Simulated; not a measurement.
## C₂H₅In: molecular dynamics (part 1 of 2)

- system: C₂H₅In
- method: RKS PBE-d3bjatm/def2-SVP

The geometry comes from this level: PBE0-D4/def2-TZVP. Figures and captions count atoms from 1; the log counts them from 0 in places.

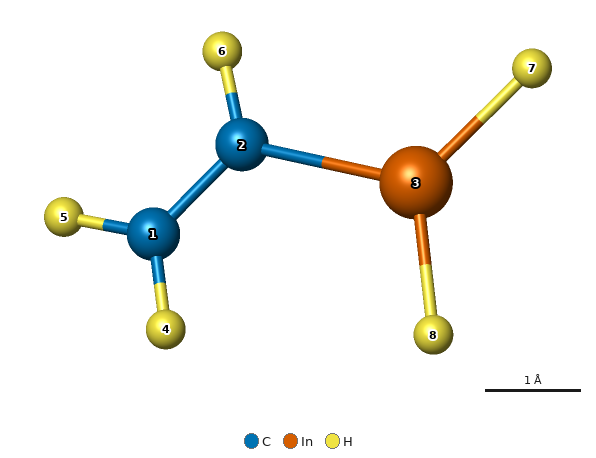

Fig. 1: The structure as given in the input (ball-and-stick view, seen at a tilt; atoms are numbered from 1 in the order of the input). Sticks mark near contacts. Bond lengths as drawn: C–C 1.33 Å, C–H 1.09 Å, C–In 2.13 Å and H–In 1.72 to 1.73 Å.

### The input
```yaml
crystal:
  periodic: [false, false, false]
  atoms:
    - {symbol: C, position_ang: [-1.013298, 1.059934, -0.051723]}
    - {symbol: C, position_ang: [0.205382, 0.623975, -0.368194]}
    - {symbol: In, position_ang: [0.870873, -1.315349, 0.226797]}
    - {symbol: H, position_ang: [-1.715840, 0.454725, 0.516961]}
    - {symbol: H, position_ang: [-1.375004, 2.045115, -0.343688]}
    - {symbol: H, position_ang: [0.847717, 1.291968, -0.939729]}
    - {symbol: H, position_ang: [2.443032, -1.901996, -0.168017]}
    - {symbol: H, position_ang: [-0.262862, -2.258372, 1.127603]}
basis:
  gaussian: {orbitals: def2-SVP}
hamiltonian: {xc: {name: PBE}, dispersion: d3bjatm}
md: {timestep: 0.5 fs, n_steps: 20, ensemble: nve, temperature: 1000, initial_velocities: maxwell_boltzmann, seed: 427}
```

Hardware: 4 threads of Arm Neoverse V2, 23 GiB of memory available, shared host.

Run as:
```bash
dft run in.yaml --threads 4 --pin off --events-out ev --progress --plain --max-ram 10444MiB
```

### What the program printed
```
Functional definition: PBE
  name "PBE"
  cite "Perdew, Burke & Ernzerhof, Phys. Rev. Lett. 77, 3865 (1996) doi:10.1103/PhysRevLett.77.3865"
  parent pbe
  parameter kappa = 0.804
  parameter beta = 0.06672455060314922
  exchange = pbe_x(kappa = kappa, mu = beta*pi^2/3)
  correlation = pbe_c(beta = beta)
922 factors; their error is unknown
mean field evaluation 1: about -7314.3398 eV, gradient 5.3e1 eV
mean field evaluation 2: about -7268.2804 eV, gradient 1.1e2 eV
mean field evaluation 4: about -7322.4592 eV, gradient 9.0e0 eV
mean field evaluation 8: about -7322.7006 eV, gradient 2.7e-1 eV
mean field evaluation 16: about -7322.6726 eV, gradient 1.3e-4 eV
mean field -7322.67258482 eV, -269.1032540064 hartree, gradient 1.3e-5 eV, S^2 0.000000; 0 other end points of the search recorded, 0 dependent functions left out
the calculation of the forces begins
reference -7322.67262999 eV, -269.1032556662 hartree; 19, 19 occupied and 60, 60 virtual orbitals, 922 factors
md step     0: t =     0.00 fs  T =  1000.0 K  F+E_penalty+E_count = -7322.80476087 eV  E_kin = 0.775560 eV  conserved = -7322.02920087 eV  (26 SCF iters)
these checks for a lower state are left out or cut short: starts, cluster_reference, orbital_swaps, neighbouring_geometries, increment
922 factors; their error is unknown
mean field -7322.65560685 eV, -269.1026300775 hartree, gradient 1.3e-5 eV, S^2 0.000000; 0 other end points of the search recorded, 0 dependent functions left out
[... from here on the field's lines of each further geometry are left out, up to the last ...]
md step     1: t =     0.50 fs  T =   978.4 K  F+E_penalty+E_count = -7322.78761634 eV  E_kin = 0.758799 eV  conserved = -7322.02881778 eV  (28 SCF iters)
md step     2: t =     1.00 fs  T =   919.7 K  F+E_penalty+E_count = -7322.74107524 eV  E_kin = 0.713277 eV  conserved = -7322.02779842 eV  (29 SCF iters)
md step     3: t =     1.50 fs  T =   844.1 K  F+E_penalty+E_count = -7322.68120124 eV  E_kin = 0.654621 eV  conserved = -7322.02658042 eV  (29 SCF iters)
md step     4: t =     2.00 fs  T =   774.8 K  F+E_penalty+E_count = -7322.62668684 eV  E_kin = 0.600874 eV  conserved = -7322.02581294 eV  (29 SCF iters)
md step     5: t =     2.50 fs  T =   726.4 K  F+E_penalty+E_count = -7322.58921903 eV  E_kin = 0.563335 eV  conserved = -7322.02588413 eV  (29 SCF iters)
md step     6: t =     3.00 fs  T =   697.8 K  F+E_penalty+E_count = -7322.56780175 eV  E_kin = 0.541205 eV  conserved = -7322.02659691 eV  (29 SCF iters)
md step     7: t =     3.50 fs  T =   675.8 K  F+E_penalty+E_count = -7322.55153850 eV  E_kin = 0.524161 eV  conserved = -7322.02737705 eV  (30 SCF iters)
md step     8: t =     4.00 fs  T =   645.0 K  F+E_penalty+E_count = -7322.52800509 eV  E_kin = 0.500246 eV  conserved = -7322.02775917 eV  (30 SCF iters)
md step     9: t =     4.50 fs  T =   596.7 K  F+E_penalty+E_count = -7322.49037660 eV  E_kin = 0.462741 eV  conserved = -7322.02763511 eV  (29 SCF iters)
md step    10: t =     5.00 fs  T =   531.6 K  F+E_penalty+E_count = -7322.43947505 eV  E_kin = 0.412310 eV  conserved = -7322.02716482 eV  (28 SCF iters)
md step    11: t =     5.50 fs  T =   457.9 K  F+E_penalty+E_count = -7322.38170047 eV  E_kin = 0.355123 eV  conserved = -7322.02657714 eV  (29 SCF iters)
md step    12: t =     6.00 fs  T =   386.3 K  F+E_penalty+E_count = -7322.32566787 eV  E_kin = 0.299626 eV  conserved = -7322.02604211 eV  (28 SCF iters)
md step    13: t =     6.50 fs  T =   327.4 K  F+E_penalty+E_count = -7322.27953231 eV  E_kin = 0.253890 eV  conserved = -7322.02564206 eV  (29 SCF iters)
md step    14: t =     7.00 fs  T =   289.0 K  F+E_penalty+E_count = -7322.24956848 eV  E_kin = 0.224172 eV  conserved = -7322.02539624 eV  (28 SCF iters)
md step    15: t =     7.50 fs  T =   276.5 K  F+E_penalty+E_count = -7322.23971884 eV  E_kin = 0.214420 eV  conserved = -7322.02529922 eV  (29 SCF iters)
md step    16: t =     8.00 fs  T =   291.7 K  F+E_penalty+E_count = -7322.25156400 eV  E_kin = 0.226212 eV  conserved = -7322.02535234 eV  (29 SCF iters)
md step    17: t =     8.50 fs  T =   333.5 K  F+E_penalty+E_count = -7322.28424758 eV  E_kin = 0.258670 eV  conserved = -7322.02557786 eV  (28 SCF iters)
md step    18: t =     9.00 fs  T =   397.3 K  F+E_penalty+E_count = -7322.33415354 eV  E_kin = 0.308146 eV  conserved = -7322.02600757 eV  (28 SCF iters)
md step    19: t =     9.50 fs  T =   474.3 K  F+E_penalty+E_count = -7322.39452003 eV  E_kin = 0.367875 eV  conserved = -7322.02664518 eV  (29 SCF iters)
the calculation of the forces begins
reference -7322.32384670 eV, -269.0904381170 hartree; 19, 19 occupied and 60, 60 virtual orbitals, 922 factors
922 factors; their error is unknown
mean field evaluation 192: about -7322.3238 eV, gradient 3.2e-2 eV
mean field -7322.32380119 eV, -269.0904364443 hartree, gradient 1.3e-5 eV, S^2 0.000000; 1 other end points of the search recorded, 0 dependent functions left out
the calculation of the forces begins
reference -7322.32384670 eV, -269.0904381170 hartree; 19, 19 occupied and 60, 60 virtual orbitals, 922 factors
md step    20: t =    10.00 fs  T =   552.0 K  F+E_penalty+E_count = -7322.45554944 eV  E_kin = 0.428133 eV  conserved = -7322.02741618 eV  (27 SCF iters)
```

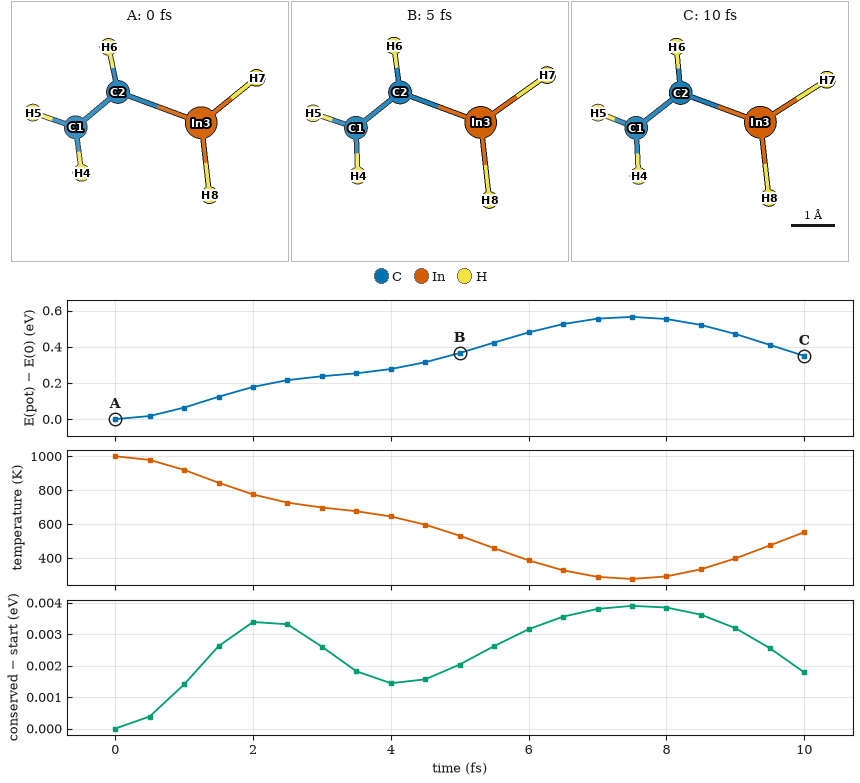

Fig. 2: Frames of the molecular dynamics (ball-and-stick, seen at a tilt) above the curves, on which the letters mark them. The trajectory kept here has 21 frames over 10 fs. The temperature starts at 1000 K, ranges from 276 to 1000 K and averages 393 K over the second half. The potential energy ends 0.349 eV above its first value. The conserved quantity stays within 0.0039 eV. After an unweighted best fit of the last frame on the first, the root-mean-square displacement is 0.17 Å.

```
Total energy: -7322.45559495 eV, -269.0952797759 hartree
Atom 0 at    -1.022707     1.033381    -0.057214 Å, force     0.777284    -1.762111     0.093930 eV/Å
Atom 1 at     0.250685     0.565576    -0.309090 Å, force    -1.425331     1.914124     0.385577 eV/Å
Atom 2 at     0.868323    -1.301007     0.224068 Å, force     0.721916    -2.668044     0.421163 eV/Å
Atom 3 at    -1.791314     0.478681     0.574925 Å, force     0.870700     0.220721    -0.533250 eV/Å
Atom 4 at    -1.455166     1.871378    -0.582101 Å, force    -0.095658     1.098337    -0.215069 eV/Å
Atom 5 at     1.007012     1.159332    -0.848163 Å, force    -0.423112     0.361203    -0.410803 eV/Å
Atom 6 at     2.353855    -2.214541    -0.442330 Å, force    -0.752864     0.619351     0.392301 eV/Å
Atom 7 at    -0.314603    -2.284757     1.162857 Å, force     0.327066     0.216418    -0.133849 eV/Å
Dipole moment:    -0.080460     0.320590    -0.057934 e Å
```

### Trajectory as extended XYZ (Å, eV, eV/Å), 21 frames, from step=0 to step=20
```
8
Properties=species:S:1:pos:R:3:forces:R:3 step=0 time_fs=0.0 energy=-7322.80476 temperature=1000.0
C    -1.0133    1.0599   -0.0517   -0.4161   0.1355   0.1139
C     0.2054    0.6240   -0.3682    0.5171  -0.3441  -0.0623
In    0.8709   -1.3153    0.2268    0.0728  -0.1258   0.0262
H    -1.7158    0.4547    0.5170   -0.4116  -0.3310   0.3223
H    -1.3750    2.0451   -0.3437   -0.2127   0.5548  -0.1606
H     0.8477    1.2920   -0.9397    0.3814   0.3331  -0.3109
H     2.4430   -1.9020   -0.1680    0.2344  -0.0902  -0.0578
H    -0.2629   -2.2584    1.1276   -0.1654  -0.1322   0.1290
8
Properties=species:S:1:pos:R:3:forces:R:3 step=1 time_fs=0.5 energy=-7322.78762 temperature=978.4
C    -1.0147    1.0570   -0.0499    0.2231   0.8116  -0.5407
C     0.2089    0.6194   -0.3658    0.1265  -0.2909   0.1538
In    0.8706   -1.3143    0.2266    0.2327  -0.4072   0.0703
H    -1.7099    0.4737    0.5081   -0.9280  -0.8539   0.7738
H    -1.3902    2.0417   -0.3613   -0.0331   0.2940  -0.0715
H     0.8580    1.2791   -0.9275    0.4658   0.4792  -0.4523
H     2.4573   -1.9275   -0.1886   -0.0412   0.0175   0.0174
H    -0.2738   -2.2653    1.1346   -0.0459  -0.0504   0.0492
8
Properties=species:S:1:pos:R:3:forces:R:3 step=2 time_fs=1.0 energy=-7322.74107 temperature=919.7
C    -1.0161    1.0542   -0.0483    0.8309   1.4518  -1.1804
C     0.2124    0.6147   -0.3633   -0.2256  -0.1954   0.3286
In    0.8704   -1.3133    0.2264    0.3704  -0.6838   0.1153
H    -1.7061    0.4906    0.5012   -1.4176  -1.3314   1.1984
H    -1.4056    2.0390   -0.3791    0.1510   0.0278   0.0310
H     0.8694    1.2673   -0.9164    0.5105   0.5821  -0.5551
H     2.4714   -1.9530   -0.2091   -0.2871   0.1210   0.0894
H    -0.2849   -2.2723    1.1416    0.0674   0.0278  -0.0272
8
Properties=species:S:1:pos:R:3:forces:R:3 step=3 time_fs=1.5 energy=-7322.68120 temperature=844.1
C    -1.0173    1.0517   -0.0468    1.3103   1.9526  -1.7134
C     0.2159    0.6100   -0.3608   -0.5148  -0.0501   0.4497
In    0.8701   -1.3122    0.2262    0.4857  -0.9510   0.1608
H    -1.7058    0.5043    0.4971   -1.7819  -1.6836   1.5173
H    -1.4205    2.0364   -0.3969    0.3268  -0.2167   0.1375
H     0.8820    1.2570   -0.9066    0.5022   0.6304  -0.6098
H     2.4848   -1.9782   -0.2294   -0.5005   0.2176   0.1563
H    -0.2959   -2.2792    1.1486    0.1722   0.1008  -0.0984
8
Properties=species:S:1:pos:R:3:forces:R:3 step=4 time_fs=2.0 energy=-7322.62669 temperature=774.8
C    -1.0182    1.0496   -0.0457    1.5668   2.2301  -2.0551
C     0.2193    0.6053   -0.3582   -0.7253   0.1459   0.5115
In    0.8699   -1.3112    0.2260    0.5801  -1.2054   0.2060
H    -1.7097    0.5140    0.4966   -1.9262  -1.8430   1.6573
H    -1.4347    2.0332   -0.4143    0.4848  -0.4213   0.2393
H     0.8958    1.2481   -0.8982    0.4343   0.6202  -0.6135
H     2.4971   -2.0029   -0.2493   -0.6812   0.3062   0.2173
H    -0.3064   -2.2859    1.1554    0.2668   0.1674  -0.1629
8
Properties=species:S:1:pos:R:3:forces:R:3 step=5 time_fs=2.5 energy=-7322.58922 temperature=726.4
C    -1.0188    1.0479   -0.0450    1.5515   2.2494  -2.1609
C     0.2226    0.6006   -0.3555   -0.8535   0.3865   0.5169
In    0.8697   -1.3102    0.2258    0.6558  -1.4448   0.2502
H    -1.7182    0.5193    0.5001   -1.8009  -1.7837   1.5823
H    -1.4477    2.0291   -0.4311    0.6185  -0.5761   0.3301
H     0.9106    1.2408   -0.8913    0.3092   0.5559  -0.5703
H     2.5077   -2.0268   -0.2687   -0.8309   0.3859   0.2717
H    -0.3163   -2.2922    1.1618    0.3502   0.2269  -0.2200
```

Timing: the run behind this (8 atoms in its input) took 12 s of wall time on 4 threads of Arm Neoverse V2. The machine was shared with other jobs. The program was a development build.
